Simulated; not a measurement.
Si$_{10}$C$_{10}$I: geometry relaxation (part 1 of 5)

- system: Si$_{10}$C$_{10}$I (slab, 42 atoms in the cell)
- method: DFT PBE, scalar-relativistic, plane waves, PAW, no spin polarisation

The structure derives from an entry of the Crystallography Open Database. The input holds or restrains some coordinates. Forces given for the steps count only the free coordinates. It belongs to a series of runs on one base structure; here: 1 I2 a cell, flat, over a hollow Si-Si-C site.

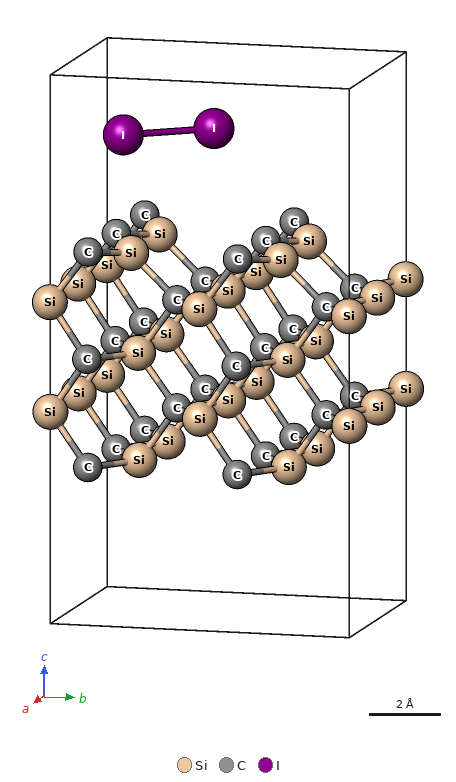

Fig. 1: The input geometry (ball-and-stick view of the cell of the calculation, with the vacuum cut short, seen slightly off an axis). An atom can appear more than once, as a periodic image.

### The input
```yaml
crystal:
  lattice:
    - [6.1938710408, 0.0, 0.0]
    - [0.0, 8.7594564295, 0.0]
    - [0.0, 0.0, 24.1938710408]
  atoms:
    - { symbol: Si, position: [0.25, 0.75, 0.3306622569] }
    - { symbol: Si, position: [0.25, 0.25, 0.3306622569] }
    - { symbol: Si, position: [0.75, 0.75, 0.3306622569] }
    - { symbol: Si, position: [0.75, 0.25, 0.3306622569] }
    - { symbol: C, position: [0.5, 0.125, 0.3306622569] }
    - { symbol: C, position: [0.5, 0.625, 0.3306622569] }
    - { symbol: C, position: [0.0, 0.125, 0.3306622569] }
    - { symbol: C, position: [0.0, 0.625, 0.3306622569] }
    - { symbol: Si, position: [0.5, 0.5, 0.3946647373] }
    - { symbol: Si, position: [0.5, 0.0, 0.3946647373] }
    - { symbol: Si, position: [0.0, 0.5, 0.3946647373] }
    - { symbol: Si, position: [0.0, 0.0, 0.3946647373] }
    - { symbol: C, position: [0.75, 0.875, 0.3946647373] }
    - { symbol: C, position: [0.75, 0.375, 0.3946647373] }
    - { symbol: C, position: [0.25, 0.875, 0.3946647373] }
    - { symbol: C, position: [0.25, 0.375, 0.3946647373] }
    - { symbol: Si, position: [0.75, 0.2457415489, 0.4578917965] }
    - { symbol: Si, position: [0.75, 0.7457415489, 0.4578917965] }
    - { symbol: Si, position: [0.25, 0.2457415489, 0.4578917965] }
    - { symbol: Si, position: [0.25, 0.7457415489, 0.4578917965] }
    - { symbol: C, position: [0.0, 0.6219099706, 0.4591674256] }
    - { symbol: C, position: [0.0, 0.1219099706, 0.4591674256] }
    - { symbol: C, position: [0.5, 0.6219099706, 0.4591674256] }
    - { symbol: C, position: [0.5, 0.1219099706, 0.4591674256] }
    - { symbol: Si, position: [0.0, -0.0017498282, 0.5249544474] }
    - { symbol: Si, position: [0.0, 0.4982501718, 0.5249544474] }
    - { symbol: Si, position: [0.5, -0.0017498282, 0.5249544474] }
    - { symbol: Si, position: [0.5, 0.4982501718, 0.5249544474] }
    - { symbol: C, position: [0.25, 0.3758500799, 0.5230006647] }
    - { symbol: C, position: [0.25, 0.8758500799, 0.5230006647] }
    - { symbol: C, position: [0.75, 0.3758500799, 0.5230006647] }
    - { symbol: C, position: [0.75, 0.8758500799, 0.5230006647] }
    - { symbol: Si, position: [0.25, 0.722839697, 0.5761785185] }
    - { symbol: Si, position: [0.25, 0.222839697, 0.5761785185] }
    - { symbol: Si, position: [0.75, 0.722839697, 0.5761785185] }
    - { symbol: Si, position: [0.75, 0.222839697, 0.5761785185] }
    - { symbol: C, position: [0.5, 0.1259883856, 0.5866545202] }
    - { symbol: C, position: [0.5, 0.6259883856, 0.5866545202] }
    - { symbol: C, position: [0.0, 0.1259883856, 0.5866545202] }
    - { symbol: C, position: [0.0, 0.6259883856, 0.5866545202] }
    - { symbol: I, position: [0.0, 0.3572225932, 0.6932930981] }
    - { symbol: I, position: [0.2682694721, 0.1050623185, 0.6932930981] }
basis:
  ecutwfc: 420
kpoints:
  mp_grid: { grid: [3, 2, 1] }
hamiltonian:
  xc: pbe
scf:
  occupations: { method: gaussian, width: 0.05 }
output:
  forces: true
  eigenvalues: true
  write_density: true
  write_potential: true
  elf: true
  volumetric_format: npy
relax:
  adjacent_minimum: "off"
  f_tol: 0.04
  max_steps: 100
  constraints: [{ sites: [0, 1, 2, 3, 4, 5, 6, 7, 8, 9, 10, 11, 12, 13, 14, 15] }]
efield:
  axis: 3
  dipole_correction: true
  ramp_width: 0.04
```

Launched with:
```bash
dft run input.yaml --threads 4 --pin off --max-ram 10240MiB --backend cpu --events-out ev --progress --plain --runs-dir out
```

### Log
```
Engine: dft, aarch64-unknown-linux-gnu
Pseudopotentials: kind: paw
Pseudopotential: Si, paw, valence charge 4, recommended cutoff 420 eV (normal), Si.paw
Pseudopotential: C, paw, valence charge 4, recommended cutoff 420 eV (normal), C.paw
Pseudopotential: I, paw, valence charge 17, recommended cutoff 420 eV (normal), I.paw
Functional definition: PBE
  parameter kappa = 0.804
  parameter beta = 0.06672455060314922
  exchange = pbe_x(kappa = kappa, mu = beta*pi^2/3)
  correlation = pbe_c(beta = beta)
Crystal: 42 atoms, lattice volume = 1312.637 Å³
Basis set: ecut = 420 eV, 25653 PW (Γ), exchange–correlation on 90×120×324 points (8 copies of the dense FFT grid, shifted against one another)
Bands: 139, of which v1, the nominal top of the filled ones, is band 97 counted from 1 (96 counted from 0)
Symmetry: 1 space group operations
Space group: P1 (ITA 1), of the structure as read, at distance tolerance 1.1e-4 Å
k-points: 4 of 6 (time reversal used)
Non-local potential: Si, projectors of the file, l = 0: 2, l = 1: 2, l = 2: 2
Non-local potential: C, projectors of the file, l = 0: 2, l = 1: 2, l = 2: 1
Non-local potential: I, projectors of the file, l = 0: 2, l = 1: 2, l = 2: 2, l = 3: 2
PAW form: soft (Blöchl's): semilocal exchange-correlation on the pseudo side does not see the compensation charge
PAW one-centre angular grid: Si, 110 points (default); XC on 64 Gauss nodes
PAW one-centre angular grid: C, 110 points (default); XC on 64 Gauss nodes
PAW one-centre angular grid: I, 590 points (default); XC on 64 Gauss nodes
Initial density: superposition of atomic densities (neutral atoms: chi_scale 0, normalization atom), corrected by the library's trained network
Initial wavefunctions: pseudopotential atomic-orbital guess
Functional: x = pbe(κ = 0.804, μ = 0.2195149727645171), c = pbe(β = 0.06672455060314922)
SCF iter   1: F=—  HF=-32745.711741 eV  |F-HF|=—  |Δ(HF+E_count)|=         —  Δρ=5.59e-3  dr2=9.46e-1  ethr=1.77e-3  p=0.062 e·Å  D=8.51e-3 V/Å  ΔV_dip=-0.21 eV  dr2_dipole=1.02e-1  V_vac-E_F(+/−)=4.89/5.10 eV  ⟨swp⟩=8.0  Hψ=3069  notcnv=0  defer=81
efield: sawtooth ramp at fractional position 0.9920 (placed from the atoms, in the widest stretch of the axis that holds none; the zero of the levels goes with the place), width 0.0400; the density the first Hamiltonian is built on has a dipole p = 0.062 e·Å; the dipole correction subtracts the counter field D = 8.51e-3 V/Å, which shifts the + side's vacuum level by -0.21 eV against the − side's; the planar-averaged density in the ramp window peaks in size at 2.2e-5 e/Å³
preconditioner: auto → Resta (q_TF=auto, 1.984 Å⁻¹)  ε∞=2.7  [insulator: Δε(μ)=0.194 eV  Ē_g=10.436 eV  σ=0.050 eV  W_gap=0.99  n_scr=164 (ndim 8)  ℏωp=13.5 eV  f_vac=0.534  D(μ)=0.21/eV (n_scr^D=0)  ε∞_Penn≈2.7  vacuum switching on, ρ_ref=7.9e-3 e/Å³]
SCF iter   2: F=—  HF=-32745.801099 eV  |F-HF|=—  |Δ(HF+E_count)|=   8.94e-2  Δρ=7.11e-3  dr2=7.93e0  ethr=4.87e-4  p=-0.190 e·Å  D=-2.62e-2 V/Å  ΔV_dip=0.63 eV  dr2_dipole=4.08e0  V_vac-E_F(+/−)=5.23/4.60 eV  ⟨swp⟩=2.8  Hψ=859  notcnv=0  defer=136  recentre
preconditioner: auto → LDOS  [metal: Δε(μ)=0.051 eV  Ē_g=10.381 eV  σ=0.050 eV  W_gap=0.48  n_scr=164 (ndim 8)  ℏωp=13.5 eV  f_vac=0.534  D(μ)=16.48/eV (n_scr^D=84)  β→1.0]
SCF iter   3: F=—  HF=-32745.624300 eV  |F-HF|=—  |Δ(HF+E_count)|=   1.77e-1  Δρ=3.95e-3  dr2=5.25e-1  ethr=4.87e-4  p=0.033 e·Å  D=4.58e-3 V/Å  ΔV_dip=-0.11 eV  dr2_dipole=7.35e-2  V_vac-E_F(+/−)=4.93/5.04 eV  ⟨swp⟩=2.5  Hψ=626  notcnv=0  defer=136
SCF iter   4: F=—  HF=-32745.563639 eV  |F-HF|=—  |Δ(HF+E_count)|=   6.07e-2  Δρ=1.22e-3  dr2=5.12e-2  ethr=2.70e-4  p=-0.021 e·Å  D=-2.88e-3 V/Å  ΔV_dip=0.07 eV  dr2_dipole=7.47e-3  V_vac-E_F(+/−)=5.05/4.98 eV  ⟨swp⟩=2.0  Hψ=667  notcnv=0  defer=136
SCF iter   5: F=—  HF=-32745.560043 eV  |F-HF|=—  |Δ(HF+E_count)|=   3.60e-3  Δρ=7.02e-4  dr2=1.03e-2  ethr=2.64e-5  p=-0.031 e·Å  D=-4.30e-3 V/Å  ΔV_dip=0.10 eV  dr2_dipole=1.76e-4  V_vac-E_F(+/−)=5.08/4.98 eV  ⟨swp⟩=2.0  Hψ=659  notcnv=0  defer=136
SCF iter   6: F=—  HF=-32745.560406 eV  |F-HF|=—  |Δ(HF+E_count)|=   3.63e-4  Δρ=4.81e-4  dr2=1.16e-2  ethr=5.30e-6  p=-0.019 e·Å  D=-2.65e-3 V/Å  ΔV_dip=0.06 eV  dr2_dipole=3.27e-3  V_vac-E_F(+/−)=5.08/5.02 eV  ⟨swp⟩=2.0  Hψ=745  notcnv=0  defer=136
SCF iter   7: F=—  HF=-32745.559763 eV  |F-HF|=—  |Δ(HF+E_count)|=   6.43e-4  Δρ=2.83e-4  dr2=4.02e-3  ethr=5.30e-6  p=-0.020 e·Å  D=-2.69e-3 V/Å  ΔV_dip=0.07 eV  dr2_dipole=1.16e-3  V_vac-E_F(+/−)=5.09/5.02 eV  ⟨swp⟩=2.8  Hψ=743  notcnv=0  defer=136
SCF iter   8: F=—  HF=-32745.559467 eV  |F-HF|=—  |Δ(HF+E_count)|=   2.97e-4  Δρ=7.53e-5  dr2=3.07e-4  ethr=2.07e-6  p=-0.022 e·Å  D=-3.08e-3 V/Å  ΔV_dip=0.07 eV  dr2_dipole=7.27e-5  V_vac-E_F(+/−)=5.09/5.02 eV  ⟨swp⟩=1.2  Hψ=421  notcnv=0  defer=136
SCF iter   9: F=-32745.559442 eV  HF=-32745.559453 eV  |F-HF|=1.03e-5  |Δ(HF+E_count)|=   1.42e-5  Δρ=2.73e-5  dr2=1.97e-5  ethr=2.06e-8  p=-0.023 e·Å  D=-3.13e-3 V/Å  ΔV_dip=0.08 eV  dr2_dipole=1.92e-7  V_vac-E_F(+/−)=5.09/5.02 eV  ⟨swp⟩=37.0  Hψ=7906  notcnv=0
SCF 1 converged in 9 iterations: F = -32745.559442 eV  dr2 = 1.97e-5
  greatest PAW one-centre occupation: 0.999 electrons in one spin orbital (limit 2), on the I atom at site 41 (counted from 0), in its partial waves of l = 2
relax step   1: F+E_penalty+E_count = -32745.55944237 eV  Δ(F+E_penalty+E_count) = +0.000e0 eV  max|allowed force component| = 1.138e0 eV/Å  Δτ_max = 0.0000 Å  (9 SCF iters, dr2 threshold 4.00e-5 eV, accepted)
Initial density: handed on by an earlier stage of this run
Initial wavefunctions: those handed on with the density
iter 1 solved again at ethr=7.34e-5 eV; its pass at ethr=3.10e-3 eV (dr2=1.42e-1 eV) is discarded
SCF iter   1: F=—  HF=-32745.885759 eV  |F-HF|=—  |Δ(HF+E_count)|=         —  Δρ=3.10e-3  dr2=1.50e-1  ethr=7.34e-5  p=-0.023 e·Å  D=-3.13e-3 V/Å  ΔV_dip=0.08 eV  dr2_dipole=8.15e-3  V_vac-E_F(+/−)=5.10/5.03 eV  ⟨swp⟩=1.8  Hψ=1924  notcnv=0  defer=135
efield: sawtooth ramp at fractional position 0.9920 (handed on by an earlier solve), width 0.0400; the density the first Hamiltonian is built on has a dipole p = -0.023 e·Å; the dipole correction subtracts the counter field D = -3.13e-3 V/Å, which shifts the + side's vacuum level by +0.08 eV against the − side's; the planar-averaged density in the ramp window peaks in size at 1.6e-6 e/Å³
preconditioner: auto → LDOS  [insulator: Δε(μ)=0.127 eV  Ē_g=10.391 eV  σ=0.050 eV  W_gap=0.53  n_scr=164 (ndim 8)  ℏωp=13.5 eV  f_vac=0.531  D(μ)=10.80/eV (n_scr^D=32)  ε∞_Penn≈2.7  β→1.0]
SCF iter   2: F=—  HF=-32745.871352 eV  |F-HF|=—  |Δ(HF+E_count)|=   1.44e-2  Δρ=2.06e-3  dr2=8.74e-2  ethr=7.34e-5  p=-0.024 e·Å  D=-3.36e-3 V/Å  ΔV_dip=0.08 eV  dr2_dipole=7.96e-3  V_vac-E_F(+/−)=5.10/5.02 eV  ⟨swp⟩=3.0  Hψ=859  notcnv=0  defer=135
SCF iter   3: F=—  HF=-32745.849952 eV  |F-HF|=—  |Δ(HF+E_count)|=   2.14e-2  Δρ=4.27e-4  dr2=1.00e-2  ethr=4.50e-5  p=-0.031 e·Å  D=-4.26e-3 V/Å  ΔV_dip=0.10 eV  dr2_dipole=2.63e-3  V_vac-E_F(+/−)=5.13/5.02 eV  ⟨swp⟩=2.0  Hψ=840  notcnv=0  defer=135
SCF iter   4: F=—  HF=-32745.849232 eV  |F-HF|=—  |Δ(HF+E_count)|=   7.20e-4  Δρ=2.28e-4  dr2=3.61e-3  ethr=5.18e-6  p=-0.035 e·Å  D=-4.82e-3 V/Å  ΔV_dip=0.12 eV  dr2_dipole=1.11e-3  V_vac-E_F(+/−)=5.14/5.02 eV  ⟨swp⟩=2.0  Hψ=940  notcnv=0  defer=135
SCF iter   5: F=—  HF=-32745.848928 eV  |F-HF|=—  |Δ(HF+E_count)|=   3.05e-4  Δρ=1.37e-4  dr2=1.11e-3  ethr=1.86e-6  p=-0.036 e·Å  D=-4.99e-3 V/Å  ΔV_dip=0.12 eV  dr2_dipole=4.59e-4  V_vac-E_F(+/−)=5.14/5.02 eV  ⟨swp⟩=2.0  Hψ=623  notcnv=0  defer=135
SCF iter   6: F=—  HF=-32745.848860 eV  |F-HF|=—  |Δ(HF+E_count)|=   6.75e-5  Δρ=7.48e-5  dr2=2.42e-4  ethr=5.71e-7  p=-0.039 e·Å  D=-5.41e-3 V/Å  ΔV_dip=0.13 eV  dr2_dipole=6.35e-5  V_vac-E_F(+/−)=5.15/5.02 eV  ⟨swp⟩=2.0  Hψ=487  notcnv=0  defer=135
SCF iter   7: F=-32745.848856 eV  HF=-32745.848866 eV  |F-HF|=9.54e-6  |Δ(HF+E_count)|=   5.88e-6  Δρ=3.22e-5  dr2=2.22e-5  ethr=4.17e-8  p=-0.040 e·Å  D=-5.53e-3 V/Å  ΔV_dip=0.13 eV  dr2_dipole=3.39e-6  V_vac-E_F(+/−)=5.15/5.02 eV  ⟨swp⟩=27.5  Hψ=6681  notcnv=0
SCF 2 converged in 7 iterations: F = -32745.848856 eV  dr2 = 2.22e-5
relax step   2: F+E_penalty+E_count = -32745.84885649 eV  Δ(F+E_penalty+E_count) = -2.894e-1 eV  max|allowed force component| = 6.442e-1 eV/Å  Δτ_max = 0.1948 Å  (7 SCF iters, dr2 threshold 8.09e-5 eV, accepted)
[... from here on the SCF iterations and repeated set-up lines of each step are left out, up to the last step ...]
SCF 3 converged in 7 iterations: F = -32746.000430 eV  dr2 = 2.12e-5
relax step   3: F+E_penalty+E_count = -32746.00042965 eV  Δ(F+E_penalty+E_count) = -1.516e-1 eV  max|allowed force component| = 5.427e-1 eV/Å  Δτ_max = 0.1948 Å  (7 SCF iters, dr2 threshold 2.59e-5 eV, accepted)
SCF 4 converged in 6 iterations: F = -32746.153325 eV  dr2 = 7.21e-5
relax step   4: F+E_penalty+E_count = -32746.15332542 eV  Δ(F+E_penalty+E_count) = -1.529e-1 eV  max|allowed force component| = 5.117e-1 eV/Å  Δτ_max = 0.1952 Å  (6 SCF iters, dr2 threshold 9.44e-5 eV, accepted)
SCF 5 converged in 7 iterations: F = -32746.328421 eV  dr2 = 2.46e-5
relax step   5: F+E_penalty+E_count = -32746.32842053 eV  Δ(F+E_penalty+E_count) = -1.751e-1 eV  max|allowed force component| = 6.094e-1 eV/Å  Δτ_max = 0.1966 Å  (7 SCF iters, dr2 threshold 1.00e-4 eV, accepted)
SCF 6 converged in 6 iterations: F = -32746.514317 eV  dr2 = 5.04e-5
relax step   6: F+E_penalty+E_count = -32746.51431679 eV  Δ(F+E_penalty+E_count) = -1.859e-1 eV  max|allowed force component| = 7.159e-1 eV/Å  Δτ_max = 0.1998 Å  (6 SCF iters, dr2 threshold 1.00e-4 eV, accepted)
SCF 7 converged in 6 iterations: F = -32746.742101 eV  dr2 = 8.96e-5
relax step   7: F+E_penalty+E_count = -32746.74210096 eV  Δ(F+E_penalty+E_count) = -2.278e-1 eV  max|allowed force component| = 6.898e-1 eV/Å  Δτ_max = 0.1943 Å  (6 SCF iters, dr2 threshold 1.00e-4 eV, accepted)
SCF 8 converged in 7 iterations: F = -32746.954959 eV  dr2 = 5.85e-5
relax step   8: F+E_penalty+E_count = -32746.95495928 eV  Δ(F+E_penalty+E_count) = -2.129e-1 eV  max|allowed force component| = 5.444e-1 eV/Å  Δτ_max = 0.1950 Å  (7 SCF iters, dr2 threshold 1.00e-4 eV, accepted)
SCF 9 converged in 6 iterations: F = -32747.144343 eV  dr2 = 7.07e-5
relax step   9: F+E_penalty+E_count = -32747.14434293 eV  Δ(F+E_penalty+E_count) = -1.894e-1 eV  max|allowed force component| = 4.328e-1 eV/Å  Δτ_max = 0.1951 Å  (6 SCF iters, dr2 threshold 1.00e-4 eV, accepted)
SCF 10 converged in 6 iterations: F = -32747.252087 eV  dr2 = 5.43e-5
relax step  10: F+E_penalty+E_count = -32747.25208694 eV  Δ(F+E_penalty+E_count) = -1.077e-1 eV  max|allowed force component| = 2.503e-1 eV/Å  Δτ_max = 0.2000 Å  (6 SCF iters, dr2 threshold 1.00e-4 eV, accepted)
SCF 11 converged in 8 iterations: F = -32747.240632 eV  dr2 = 5.42e-6
relax step  11: F+E_penalty+E_count = -32747.24063236 eV  Δ(F+E_penalty+E_count) = +1.145e-2 eV  max|allowed force component| = 7.161e-1 eV/Å  Δτ_max = 0.1937 Å  (8 SCF iters, dr2 threshold 2.10e-5 eV, rejected (line search))
SCF 12 converged in 11 iterations: F = -32747.287941 eV  dr2 = 1.71e-8
relax step  12: F+E_penalty+E_count = -32747.28794119 eV  Δ(F+E_penalty+E_count) = -3.585e-2 eV  max|allowed force component| = 8.996e-2 eV/Å  Δτ_max = 0.0943 Å  (11 SCF iters, accepted)
SCF 13 converged in 8 iterations: F = -32747.294406 eV  dr2 = 7.52e-8
relax step  13: F+E_penalty+E_count = -32747.29440560 eV  Δ(F+E_penalty+E_count) = -6.464e-3 eV  max|allowed force component| = 6.182e-2 eV/Å  Δτ_max = 0.0962 Å  (8 SCF iters, accepted)
SCF 14 converged in 10 iterations: F = -32747.295778 eV  dr2 = 2.99e-8
relax step  14: F+E_penalty+E_count = -32747.29577777 eV  Δ(F+E_penalty+E_count) = -1.372e-3 eV  max|allowed force component| = 6.676e-2 eV/Å  Δτ_max = 0.0821 Å  (10 SCF iters, accepted)
SCF 15 converged in 9 iterations: F = -32747.265475 eV  dr2 = 1.08e-6
relax step  15: F+E_penalty+E_count = -32747.26547466 eV  Δ(F+E_penalty+E_count) = +3.030e-2 eV  max|allowed force component| = 4.708e-1 eV/Å  Δτ_max = 0.0554 Å  (9 SCF iters, dr2 threshold 2.10e-6 eV, rejected (line search))
```

Cost: the PBE relaxation behind this (42 atoms in its input) took 11 min (wall time) on 4 threads of Arm Neoverse V1, with a peak memory of 2.7 GiB. The host was shared with other jobs. The program was a development build.
